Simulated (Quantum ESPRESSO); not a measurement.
# ZnS: vibrational entropy S against temperature, fitted and tested on a withheld row

The database entry behind the starting cell differs from later determinations by our own check (about 0.1 % short), so it need not match the best structure at ambient conditions.

System: ZnS, 1 Zn and 1 S in the cell, space group F-43m. Cell as run: a = 3.746, b = 3.746, c = 3.746 Å, angles 60.0, 60.0, 60.0°, 2 atoms. From the study “ZnS (F-43m): phonons by linear response”.

Method: DFT LDA, scalar-relativistic, plane waves, PseudoDojo norm-conserving pseudopotentials (Quantum ESPRESSO 7.5). Settings shared by all rows: cutoff 92 Ry, 10×10×10 k-mesh, fixed occupations, 2×2×2 q-mesh, acoustic sum rule “simple”, DOS mesh 15×15×15. These are harmonic frequencies at zero temperature: anharmonic shifts and linewidths and thermal expansion are left out. The q mesh stands for a supercell only 7.5 Å across, so branches between the solved wavevectors are rough.

Harmonic thermodynamic functions per atom, summed over the density of states scaled to three modes an atom; melting is ignored.

The table, with one value held back:

| temperature (K) | vibrational entropy S (J/mol-atom/K) |
| --- | --- |
| 0 | 0.00 |
| 50 | 3.07 |
| 100 | 9.22 |
| 200 | 20.54 |
| 300 | 29.13 |
| 400 | 35.74 |
| 500 | 41.03 |
| 600 | ? |
| 700 | 49.17 |
| 800 | 52.44 |
| 900 | 55.34 |
| 1000 | 57.94 |

Choose a law, fit it, and give the withheld vibrational entropy S (temperature = 600 K).

**Law.** At high temperature the harmonic entropy is S = 3R [ln(T/θ₀) + 1] + b/T², with kθ₀ the geometric mean of ħω, so S − 3R ln T is a straight line in 1/T² (3R = 24.943 J/(mol K), T in K). Only rows from 300 K up are used. In symbols, S − 3R ln T = c0 + c1 (10⁴/T²), with vibrational entropy S in J/mol-atom/K.

**Fit.** Least squares on 7 rows: the means are 0.0388556 for 10⁴/T² and -114.009 for S − 3R ln T; the sums about the means are Sxx = 0.00819644 and Sxy = 0.0995551. So c1 = Sxy/Sxx = 12.1461 and c0 = -114.009 − c1 × 0.0388556 = -114.481.

| temperature (K) | 10⁴/T² | S − 3R ln T | computed | fit | computed − fit |
| --- | --- | --- | --- | --- | --- |
| 300 | 0.11111 | -113.1417 | 29.13 | 29.140 | -0.010 |
| 400 | 0.0625 | -113.7075 | 35.74 | 35.726 | 0.014 |
| 500 | 0.04 | -113.9835 | 41.03 | 41.018 | 0.012 |
| 700 | 0.020408 | -114.2362 | 49.17 | 49.173 | -0.003 |
| 800 | 0.015625 | -114.2969 | 52.44 | 52.446 | -0.006 |
| 900 | 0.012346 | -114.3349 | 55.34 | 55.344 | -0.004 |
| 1000 | 0.01 | -114.3629 | 57.94 | 57.943 | -0.003 |

The intercept is 3R (1 − ln θ₀), so θ₀ = exp(1 − c0/3R) = 268 K, or 186 cm⁻¹.

**Prediction.** At temperature = 600 K, 10⁴/T² = 0.027778, the fit gives S − 3R ln T = -114.1436, so the law predicts 45.418 J/mol-atom/K. The computed value is 45.42 J/mol-atom/K, within one unit of its last digit of the prediction. The row lies between fitted rows, so this is an interpolation.

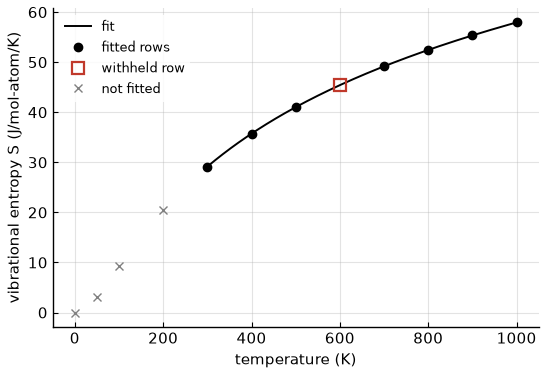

The rows, the fitted law and the withheld row.

Wall times in the study that this comes from, which may hold more runs than are used here (LDA, ZnS, 2 atoms, k-mesh 10×10×10, cutoff 92 Ry), on shared hosts:

| program | run | q-mesh | hardware | wall time |
| --- | --- | --- | --- | --- |
| Quantum ESPRESSO's pw.x | SCF | – | 4 MPI ranks of Intel Xeon Platinum 8375C at 2.90GHz (Ice Lake) | 12 s |
| Quantum ESPRESSO's ph.x | phonons by linear response | 2×2×2 | 4 MPI ranks of Intel Xeon Platinum 8375C at 2.90GHz (Ice Lake) | 28 min |
| Quantum ESPRESSO's matdyn.x | phonon density of states | 2×2×2 | 1 thread of Intel Xeon Platinum 8375C at 2.90GHz (Ice Lake) | 3.4 s |

Each time is that of one step. Some steps read the files of earlier runs, which need not all be listed here.

[Hosts, paths, dates, database ids (printed as entryN), source tags and the programs' standing remarks are cut or masked in the printed files.]
